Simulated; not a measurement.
# V_Ga–H in GaP: formation energy and charge states

A Ga vacancy with one hydrogen atom (V_Ga–H) in GaP (F4̄3m), in a supercell of 54 atoms. The total energies were computed with r²SCAN. Formation energies are given with chemical potentials of the pure elements. For Ga that is the Ga-rich limit. Other conditions shift all charge states alike, by an amount that depends on the compounds of H too. Each straight piece belongs to one charge state, whose charge is the slope; dots mark the transition levels.

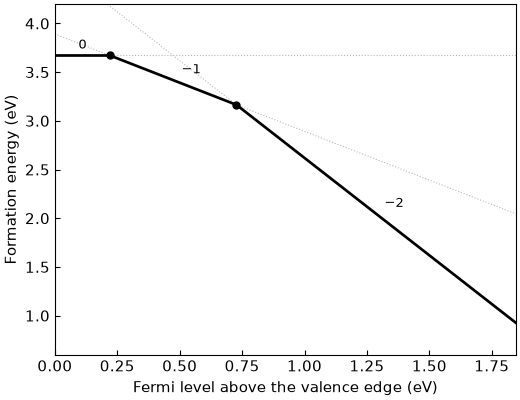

As the Fermi level rises through the gap, the lowest state goes 0 → −1 → −2. The transition levels are ε(0/−1) = 0.22 eV and ε(−1/−2) = 0.73 eV above the valence edge.

```
charge state  formation energy at the valence edge (eV)  at the conduction edge (eV)
           0                                       3.67                         3.67
          −1                                       3.89                         2.05
          −2                                       4.62                         0.93
```

Charge states from +1 to −2 were run. In charge state +1 carriers would sit in a band of the host, so it is left out. Charged states carry corrections for the periodic images and the potential's zero, of up to 1.02 eV. The gap is 1.85 eV in r²SCAN, as a rule still less than the measured one. H is taken from the pure element. If one of its compounds is more stable under these conditions, the defect costs more, by the same amount in every charge state.

Measured cost of this study's runs, whether or not they are used above, all on 8 threads of Arm Neoverse V2, shared host:

| run | level | formula | atoms | charge | k-mesh | cutoff | runs | wall time |
| --- | --- | --- | --- | --- | --- | --- | --- | --- |
| relaxation of atoms | r2SCAN | Ga26P27H | 54 | -2 to 0 | 2×2×2 | 500 eV | 2 | 3.4 to 7.9 min each |
| relaxation of atoms | r2SCAN, spin-polarised | Ga26P27H | 54 | -2 to +1 | 2×2×2 | 500 eV | 4 | 9.5 to 14 min each |
| relaxation of atoms | r2SCAN | GaP | 2 | 0 | 6×6×6 | 500 eV | 1 | 1.3 s |
| SCF, from a saved state | r2SCAN | Ga26P27H | 54 | -2 to 0 | 2×2×2 | 500 eV | 6 | 40 s to 19 min each |
| SCF and fields at the nuclei, from a saved state | r2SCAN, spin-polarised | Ga26P27H | 54 | -2 to +1 | 2×2×2 | 500 eV | 4 | 85 to 96 s each |
| SCF and bands | r2SCAN | GaP | 2 | 0 | 6×6×6 | 500 eV | 1 | 1.9 s |
| place-levels (post-processing) | r2SCAN | Ga26P27H | 54 | 0 | – | – | 1 | 0.54 s |

Each time is that of one step. Some steps read the files of earlier runs, which need not all be listed here.
